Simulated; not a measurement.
# Se: infrared lines

Selenium (Se, space group P3₂21, No. 154), with a = 3.940 Å and c = 5.120 Å. Zone-centre modes computed with LDA by linear response. Each line is drawn with a width of 10 cm⁻¹, chosen for the plot; the lines are those of transverse modes, and the longitudinal ones of polar modes lie higher.

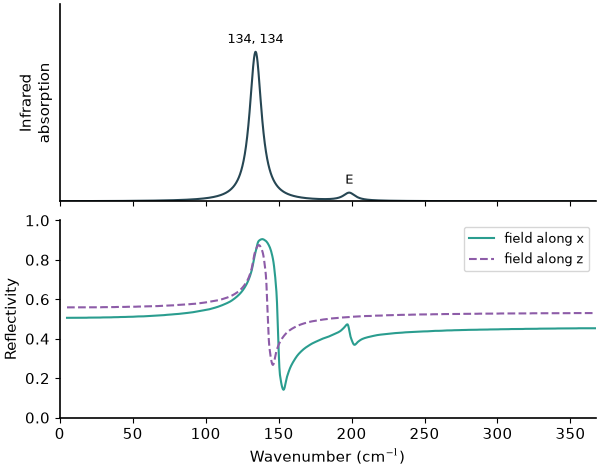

The primitive cell has three atoms, so there are 6 optical modes at the zone centre; they fall on four frequencies. The strongest infrared line is the one at 134.4 cm⁻¹. With the field along x more than 80 % of the light is reflected from about 135 to 145 cm⁻¹: the reststrahlen band. The reflectivity treats each mode as an oscillator whose damping is assumed to be 2 % of its frequency.

The run (DFPT phonons, LDA, Se, 3 atoms, k-mesh 6×6×6, cutoff 1170.1 eV) took 2.5 min on 8 threads of Arm Neoverse V1, shared host.
